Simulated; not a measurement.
## Single-point calculation of Cd$_{7}$S$_{8}$

The run: single-point calculation of Cd$_{7}$S$_{8}$ (defect cell, 15 atoms in the cell). Method and program: DFT PBE, scalar-relativistic, plane waves, PAW, no spin polarisation.

The structure derives from an entry of the Crystallography Open Database. It belongs to a series of runs on one base structure; here: half-way along the straight path, unrelaxed. Figures and captions count atoms from 1; the log counts them from 0 in places.

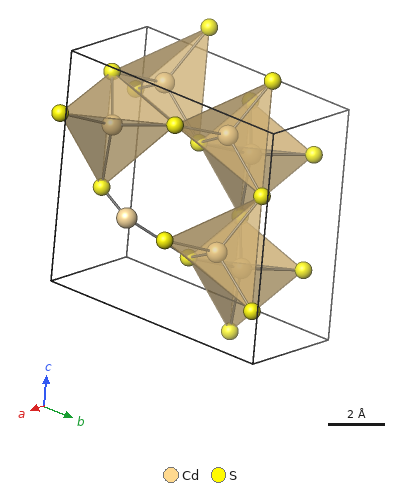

Fig. 1: The input geometry (polyhedral view of the cell of the calculation, seen slightly off an axis; polyhedra are completed across the faces of the cell).

The input
```yaml
crystal:
  lattice:
    - [4.1971452149, 0.0, 6.8278104875]
    - [4.1971452149, 0.0, -6.8278104875]
    - [-4.1971452149, 7.2696687589, 0.0]
  atoms:
    - { symbol: Cd, position: [0.1717902028, 0.1670495492, 0.8347953623] }
    - { symbol: Cd, position: [0.6690905693, 0.6644953418, 0.3293878319] }
    - { symbol: Cd, position: [0.6676417475, 0.6666377581, 0.8383238952] }
    - { symbol: Cd, position: [0.3752478091, 0.1163617866, 0.2500032462] }
    - { symbol: Cd, position: [0.5793165468, 0.0783152206, 0.6616707529] }
    - { symbol: Cd, position: [0.0897090395, 0.5851036503, 0.1706171184] }
    - { symbol: Cd, position: [0.0869809711, 0.5822588052, 0.6652007909] }
    - { symbol: S, position: [0.3568025912, 0.9761376263, 0.3320573548] }
    - { symbol: S, position: [0.3574642881, 0.9770708379, 0.8337023963] }
    - { symbol: S, position: [0.8561905872, 0.4754314479, 0.3325048979] }
    - { symbol: S, position: [0.8570132298, 0.4756878475, 0.8335338071] }
    - { symbol: S, position: [0.7747472123, 0.8940795098, 0.1679410691] }
    - { symbol: S, position: [0.773482975, 0.8921581568, 0.666469724] }
    - { symbol: S, position: [0.2736880323, 0.392919328, 0.1674930133] }
    - { symbol: S, position: [0.2737552539, 0.393372078, 0.6662987397] }
basis:
  ecutwfc: 420
kpoints:
  mp_grid: { grid: [4, 4, 4] }
hamiltonian:
  xc: pbe
scf:
  occupations: { method: gaussian, width: 0.05 }
output:
  forces: true
  stress: true
  eigenvalues: true
  write_density: true
  write_potential: true
  elf: true
  volumetric_format: npy
```

Launch command:
```bash
dft run input.yaml --threads 4 --pin off --max-ram 9216MiB --backend cpu --events-out ev --progress --plain --runs-dir out
```

What the program printed
```
Engine: dft, x86_64-unknown-linux-gnu
Pseudopotentials: kind: paw
Pseudopotential: Cd, paw, valence charge 20, recommended cutoff 420 eV (normal), Cd.paw
Pseudopotential: S, paw, valence charge 6, recommended cutoff 420 eV (normal), S.paw
Functional definition: PBE
  parameter kappa = 0.804
  parameter beta = 0.06672455060314922
  exchange = pbe_x(kappa = kappa, mu = beta*pi^2/3)
  correlation = pbe_c(beta = beta)
Crystal: 15 atoms, lattice volume = 416.658 Å³
Basis set: ecut = 420 eV, 8133 PW (Γ), exchange–correlation on 108×108×120 points (8 copies of the dense FFT grid, shifted against one another)
Bands: 113, of which v1, the nominal top of the filled ones, is band 94 counted from 1 (93 counted from 0)
Symmetry: 1 space group operations
Space group: P1 (ITA 1), of the structure as read, at distance tolerance 7.5e-5 Å
k-points: 36 of 64 (time reversal used)
Non-local potential: Cd, projectors of the file, l = 0: 3, l = 1: 2, l = 2: 2, l = 3: 1
Non-local potential: S, projectors of the file, l = 0: 2, l = 1: 2, l = 2: 2
PAW form: soft (Blöchl's): semilocal exchange-correlation on the pseudo side does not see the compensation charge
PAW one-centre angular grid: Cd, 590 points (default); XC on 64 Gauss nodes
PAW one-centre angular grid: S, 110 points (default); XC on 64 Gauss nodes
Initial density: superposition of atomic densities (neutral atoms: chi_scale 0, normalization atom), corrected by the library's trained network
Initial wavefunctions: pseudopotential atomic-orbital guess
Functional: x = pbe(κ = 0.804, μ = 0.2195149727645171), c = pbe(β = 0.06672455060314922)
SCF iter   1: F=—  HF=-64983.456435 eV  |F-HF|=—  |Δ(HF+E_count)|=         —  Δρ=1.11e-2  dr2=1.50e0  ethr=1.77e-3  ⟨swp⟩=5.6  Hψ=15820  notcnv=0  defer=325
preconditioner: auto → LDOS  [metal: Δε(μ)=0.002 eV  Ē_g=11.171 eV  σ=0.050 eV  W_gap=0.02  n_scr=94 (ndim 8)  ℏωp=20.9 eV  f_vac=0.157  D(μ)=15.10/eV (n_scr^D=122)  β→1.0]
SCF iter   2: F=—  HF=-64983.336852 eV  |F-HF|=—  |Δ(HF+E_count)|=   1.20e-1  Δρ=8.03e-3  dr2=4.63e-1  ethr=7.98e-4  ⟨swp⟩=3.0  Hψ=7576  notcnv=0  defer=405
SCF iter   3: F=—  HF=-64983.233248 eV  |F-HF|=—  |Δ(HF+E_count)|=   1.04e-1  Δρ=3.10e-3  dr2=9.95e-2  ethr=2.46e-4  ⟨swp⟩=3.0  Hψ=7316  notcnv=0  defer=405
SCF iter   4: F=—  HF=-64983.222462 eV  |F-HF|=—  |Δ(HF+E_count)|=   1.08e-2  Δρ=1.33e-3  dr2=2.61e-2  ethr=5.29e-5  ⟨swp⟩=2.0  Hψ=6239  notcnv=0  defer=405
SCF iter   5: F=—  HF=-64983.220515 eV  |F-HF|=—  |Δ(HF+E_count)|=   1.95e-3  Δρ=6.11e-4  dr2=4.59e-3  ethr=1.39e-5  ⟨swp⟩=1.0  Hψ=3663  notcnv=0  defer=405
SCF iter   6: F=—  HF=-64983.220178 eV  |F-HF|=—  |Δ(HF+E_count)|=   3.37e-4  Δρ=2.93e-4  dr2=1.05e-3  ethr=2.44e-6  ⟨swp⟩=1.0  Hψ=3663  notcnv=0  defer=405
SCF iter   7: F=—  HF=-64983.220079 eV  |F-HF|=—  |Δ(HF+E_count)|=   9.84e-5  Δρ=1.57e-4  dr2=3.10e-4  ethr=5.59e-7  ⟨swp⟩=2.0  Hψ=4198  notcnv=0  defer=405
SCF iter   8: F=—  HF=-64983.220117 eV  |F-HF|=—  |Δ(HF+E_count)|=   3.73e-5  Δρ=6.02e-5  dr2=3.92e-5  ethr=1.65e-7  ⟨swp⟩=2.0  Hψ=5988  notcnv=0  defer=405
SCF iter   9: F=—  HF=-64983.219997 eV  |F-HF|=—  |Δ(HF+E_count)|=   1.19e-4  Δρ=2.21e-5  dr2=4.59e-6  ethr=2.09e-8  ⟨swp⟩=2.0  Hψ=4355  notcnv=0  defer=405
SCF iter  10: F=—  HF=-64983.219997 eV  |F-HF|=—  |Δ(HF+E_count)|=   1.82e-7  Δρ=9.90e-6  dr2=9.46e-7  ethr=2.44e-9  ⟨swp⟩=2.0  Hψ=6041  notcnv=0  defer=405
SCF iter  11: F=—  HF=-64983.219997 eV  |F-HF|=—  |Δ(HF+E_count)|=   6.95e-8  Δρ=4.67e-6  dr2=2.26e-7  ethr=5.03e-10  ⟨swp⟩=2.0  Hψ=6047  notcnv=0  defer=405
SCF iter  12: F=-64983.219997 eV  HF=-64983.219997 eV  |F-HF|=3.18e-8  |Δ(HF+E_count)|=   2.37e-8  Δρ=2.00e-6  dr2=4.20e-8  ethr=5.32e-11  ⟨swp⟩=16.2  Hψ=30175  notcnv=0
SCF 1 converged in 12 iterations: F = -64983.219997 eV  dr2 = 4.20e-8
  greatest PAW one-centre occupation: 1.019 electrons in one spin orbital (limit 2), on the Cd atom at site 3 (counted from 0), in its partial waves of l = 2
```

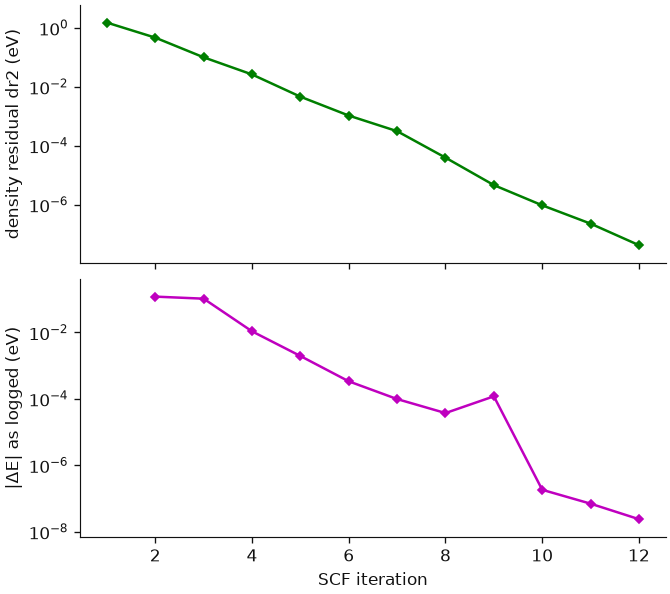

Fig. 2: Convergence of the self-consistent field: density residual dr2 and size of the energy change against the SCF iteration. The residual falls at every step.

```
SCF converged after 12 iterations
Free energy (F): -64983.219997 eV
Harris-Foulkes:  -64983.219997 eV  (|F-HF|=3.18e-8)
Internal energy: -64983.199304 eV  (E = F + TS)
E sigma→0 (E₀):  -64983.209651 eV
Entropy (-TS):   -0.020693 eV (-1.380 meV/atom)
Fermi energy:    5.085091 eV
--- Per-component energies (eV) ---
  E_band       = -3925.454867
  E_kinetic    = 4399.352851
  E_local      = -31385.615436  (includes V_loc(G=0)·N_el)
  E_nonlocal   = 468.500806
  E_hartree    = 14333.529178
  E_xc         = -2012.141134
  E_vxc        = -2247.608561  (∫ρ·V_xc dr)
  E_paw        = -33390.237194  (= ΣΔE_a)
  E_vpaw       = -3827.140420  (= ΣTr[D̂ρ^β])
  E_aug_tail   = 0.000107  (compensation charges beyond the density's cutoff)
  E_ewald      = -17396.588482
  E_smearing   = -0.020693  (= −TS)
  E_closure    = -0.000000  (closes the sum)
  Σ components = -64983.219997   (vs F -64983.219997, Δ=0.00e0)
--- Forces (eV/Å), atoms counted from 1 ---
  atom   1  Cd     0.20673830    -0.31918899    -0.06702832
  atom   2  Cd     0.42483485    -0.07938044    -0.07145764
  atom   3  Cd    -0.14304212     0.17647454    -0.17319129
  atom   4  Cd    56.15473149   -33.13208972   -46.54204759
  atom   5  Cd    -0.14102326     0.63880140     0.23945093
  atom   6  Cd    -0.65258112    -0.16803414    -0.03882656
  atom   7  Cd     0.12817184    -0.06852605     0.12383792
  atom   8  S    -55.54973763    32.72552153    45.85443042
  atom   9  S     -0.10125608     0.17107108    -0.08076969
  atom  10  S     -0.15401017    -0.00046732    -0.07991304
  atom  11  S      0.02365519     0.00576415     0.04372612
  atom  12  S     -0.08286512    -0.08136537     0.07350576
  atom  13  S     -0.02306332    -0.05080673    -0.08921160
  atom  14  S     -0.12006861     0.11734131     0.87369203
  atom  15  S      0.02948165     0.06492897    -0.06620653
  max |Σ_I F_I| component: 4.42e-5 eV/Å
--- Stress (GPa, compression-positive) ---
       20.655877     -12.690473     -18.089720
      -12.690472       6.625414      10.637422
      -18.089720      10.637423      12.882486
  P = ⅓ Tr σ = 13.3879 GPa (133.879 kbar)
--- Band table (eV; the first three rows and the last of 36) ---
  k-point 0: bands = ["-100.7088", "-96.3214", "-96.2136", "-95.9992", "-95.9968", "-95.9935", "-95.9439", "-63.6099", "-61.1098", "-60.9877", "-57.4054", "-57.3923", "-57.3790", "-57.3010", "-57.2832", "-57.2689", "-57.0778", "-57.0703", "-57.0697", "-57.0681", "-57.0656", "-57.0588", "-57.0575", "-57.0562", "-57.0528", "-57.0183", "-57.0134", "-57.0040", "-11.9719", "-8.5738", "-8.4157", "-6.7049", "-6.4936", "-6.4187", "-6.2033", "-6.1243", "-6.0422", "-5.8160", "-5.5125", "-5.2998", "-5.2799", "-2.4780", "-2.4257", "-2.3833", "-2.3464", "-2.3210", "-2.2985", "-2.2623", "-2.2178", "-2.2145", "-2.1609", "-2.1445", "-2.1249", "-2.1099", "-2.0905", "-2.0537", "-2.0104", "-2.0021", "-1.9656", "-1.9498", "-1.9125", "-1.8986", "-1.8765", "-1.8641", "-1.8422", "-1.7559", "-1.7358", "-1.6826", "-1.6201", "-1.5727", "-1.5631", "0.8588", "1.0869", "1.4341", "1.4509", "1.6744", "2.2998", "2.6848", "3.0141", "3.6287", "3.7577", "3.9309", "4.0147", "4.1102", "4.1402", "4.1817", "4.2906", "4.3891", "4.5484", "4.7066", "4.8030", "4.9796", "5.2580", "5.2930", "5.3264", "6.3747", "7.8697", "8.1840", "8.4452", "8.8565", "9.2260", "9.6423", "9.8979", "10.2927", "10.5707", "10.7835", "11.1937", "11.4744", "11.6830", "11.8542", "12.0894", "12.2127", "12.5498"]
  k-point 1: bands = ["-100.7088", "-96.3214", "-96.2136", "-95.9992", "-95.9968", "-95.9935", "-95.9439", "-63.6099", "-61.1098", "-60.9877", "-57.4054", "-57.3923", "-57.3790", "-57.3010", "-57.2832", "-57.2689", "-57.0778", "-57.0703", "-57.0697", "-57.0681", "-57.0656", "-57.0588", "-57.0575", "-57.0562", "-57.0528", "-57.0183", "-57.0134", "-57.0040", "-11.9719", "-8.5738", "-8.4157", "-6.6770", "-6.4954", "-6.4331", "-6.2018", "-6.1324", "-6.0421", "-5.8212", "-5.5178", "-5.2996", "-5.2795", "-2.4641", "-2.4179", "-2.3750", "-2.3449", "-2.3212", "-2.2919", "-2.2643", "-2.2222", "-2.2101", "-2.1622", "-2.1397", "-2.1274", "-2.1164", "-2.0903", "-2.0696", "-2.0459", "-1.9987", "-1.9681", "-1.9476", "-1.9218", "-1.9056", "-1.8883", "-1.8705", "-1.8469", "-1.8356", "-1.7363", "-1.6740", "-1.6216", "-1.5688", "-1.5371", "0.9553", "1.2846", "1.5265", "1.5381", "1.8769", "2.3345", "2.7743", "3.0037", "3.4123", "3.6693", "3.7396", "3.8763", "3.9559", "4.0789", "4.1546", "4.2353", "4.3099", "4.4392", "4.6481", "4.7973", "4.8534", "4.9276", "5.2063", "5.2317", "6.9585", "8.0572", "8.6290", "8.8213", "9.1380", "9.3419", "9.8069", "10.0864", "10.4467", "10.7221", "10.9471", "11.1383", "11.3776", "11.4575", "11.8194", "12.0774", "12.1403", "12.4261"]
  k-point 2: bands = ["-100.7088", "-96.3214", "-96.2136", "-95.9992", "-95.9968", "-95.9935", "-95.9439", "-63.6099", "-61.1098", "-60.9877", "-57.4054", "-57.3923", "-57.3790", "-57.3010", "-57.2832", "-57.2689", "-57.0778", "-57.0703", "-57.0697", "-57.0681", "-57.0656", "-57.0588", "-57.0575", "-57.0562", "-57.0528", "-57.0183", "-57.0134", "-57.0040", "-11.9718", "-8.5737", "-8.4157", "-6.6406", "-6.5074", "-6.4460", "-6.1997", "-6.1410", "-6.0420", "-5.8263", "-5.5230", "-5.2993", "-5.2792", "-2.4362", "-2.4144", "-2.3863", "-2.3277", "-2.3148", "-2.2842", "-2.2781", "-2.2278", "-2.2061", "-2.1567", "-2.1376", "-2.1270", "-2.1231", "-2.0964", "-2.0929", "-2.0785", "-1.9981", "-1.9741", "-1.9579", "-1.9231", "-1.9157", "-1.9061", "-1.8876", "-1.8680", "-1.8462", "-1.7298", "-1.6518", "-1.6107", "-1.5791", "-1.5463", "1.0812", "1.5036", "1.6167", "1.6396", "2.0787", "2.4561", "2.9502", "3.0012", "3.2190", "3.4063", "3.4728", "3.5969", "3.8023", "3.9413", "4.0480", "4.1899", "4.3278", "4.3522", "4.6302", "4.6869", "4.9094", "4.9433", "5.0911", "5.1014", "7.4254", "8.1607", "9.2120", "9.3602", "9.3988", "9.4784", "9.5832", "10.4709", "10.5539", "10.8922", "11.1027", "11.2080", "11.2631", "11.4803", "11.6897", "11.9068", "12.0522", "12.1947"]
  k-point 35: bands = ["-100.7088", "-96.3214", "-96.2136", "-95.9992", "-95.9968", "-95.9935", "-95.9439", "-63.6099", "-61.1098", "-60.9877", "-57.4054", "-57.3923", "-57.3790", "-57.3010", "-57.2832", "-57.2689", "-57.0778", "-57.0703", "-57.0697", "-57.0681", "-57.0656", "-57.0588", "-57.0575", "-57.0562", "-57.0528", "-57.0183", "-57.0134", "-57.0040", "-11.9714", "-8.5738", "-8.4155", "-6.5765", "-6.4999", "-6.4898", "-6.2112", "-6.1354", "-6.0740", "-5.8253", "-5.5201", "-5.2999", "-5.2825", "-2.4373", "-2.4183", "-2.3860", "-2.3042", "-2.3006", "-2.2850", "-2.2560", "-2.2209", "-2.2063", "-2.1752", "-2.1530", "-2.1430", "-2.1161", "-2.0847", "-2.0529", "-2.0174", "-1.9820", "-1.9673", "-1.9539", "-1.9495", "-1.9309", "-1.9000", "-1.8851", "-1.8810", "-1.8578", "-1.8420", "-1.7894", "-1.7204", "-1.5507", "-1.5134", "1.5874", "1.7387", "1.9196", "2.0669", "2.2941", "2.3464", "2.4334", "2.8769", "2.9275", "3.2195", "3.4611", "3.5973", "3.8349", "3.9198", "4.1025", "4.1358", "4.2656", "4.3588", "4.4166", "4.4852", "4.6509", "4.7859", "4.8284", "4.9850", "8.4596", "8.6074", "9.0141", "9.0642", "9.5703", "9.8209", "9.9806", "10.2102", "10.4934", "10.6359", "10.7396", "11.0358", "11.2127", "11.6257", "11.6504", "11.8350", "12.1871", "12.3329"]
```

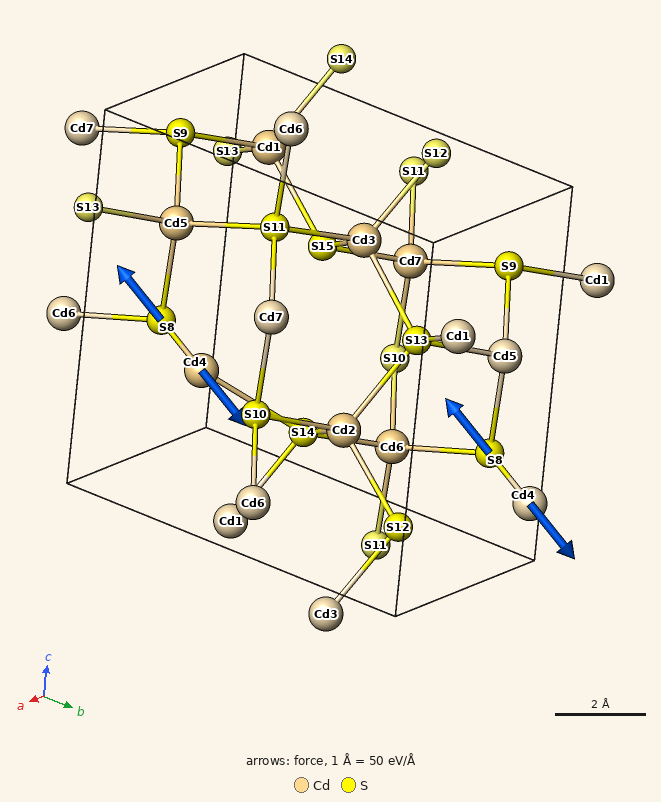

Fig. 3: Forces on the atoms as blue arrows (ball-and-stick view of the cell of the calculation, seen slightly off an axis; neighbours outside the cell are drawn fainter; atoms are numbered from 1 in the order of the input); the smallest are left out. The largest act on Cd4 (80.11 eV/Å); S8 (79.12 eV/Å). The geometry is not a stationary point of this energy.

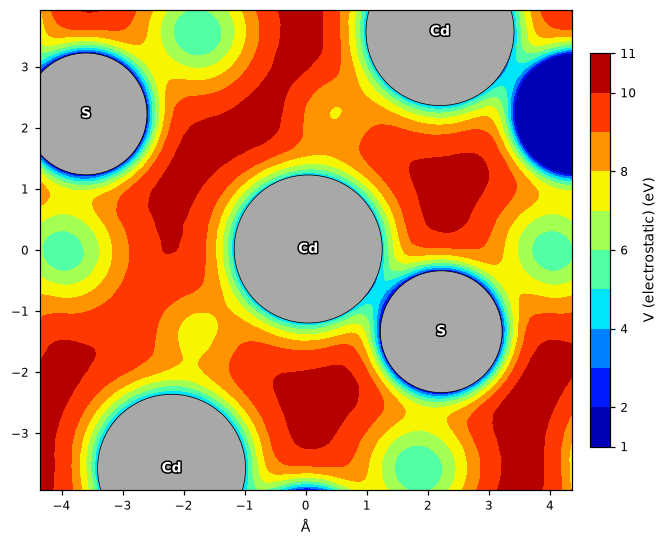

Fig. 4: Electrostatic potential (local pseudopotential plus Hartree) felt by an electron on the (001) plane of the calculation cell. Grey discs, where drawn, cover atomic cores. The section cuts through Cd and S sites. Outside the cores the potential energy rises away from the atoms and is highest about 1.9 Å from the nearest atoms; outside the discs it spans about 9 eV, and its zero is arbitrary. In a PAW calculation such maps are meaningful between the atoms, not at the nuclei.

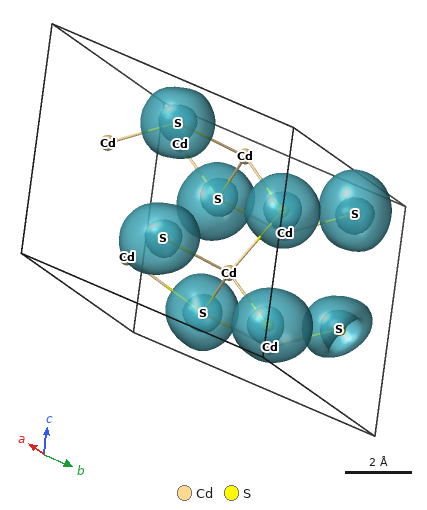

Fig. 5: Isosurface of the electron localisation function at 0.75 (cyan), seen at an oblique angle. Core shells and regions of very low density are left out. Sticks mark near contacts. The outline is the calculation cell. Along the contacts the grid gives the following. Cd–S (1.44 Å): the ELF is about 0.45 at the midpoint.

Results in brief

| quantity | value |
| --- | --- |
| outcome | converged |
| electrons treated | 188 |
| free energy | −64983.2200 eV |
| Fermi energy | 5.085 eV |
| gap on the k-point mesh | none (metallic) |
| pressure | 13.39 GPa |
| largest force (length of the vector) | 80.108 eV/Å |
| hardware | 4 threads of AMD EPYC (Zen 5), 176 GiB of memory available, shared host |
| wall time | 23 s (CPU time 90 s) |
| peak memory | 1.9 GiB |
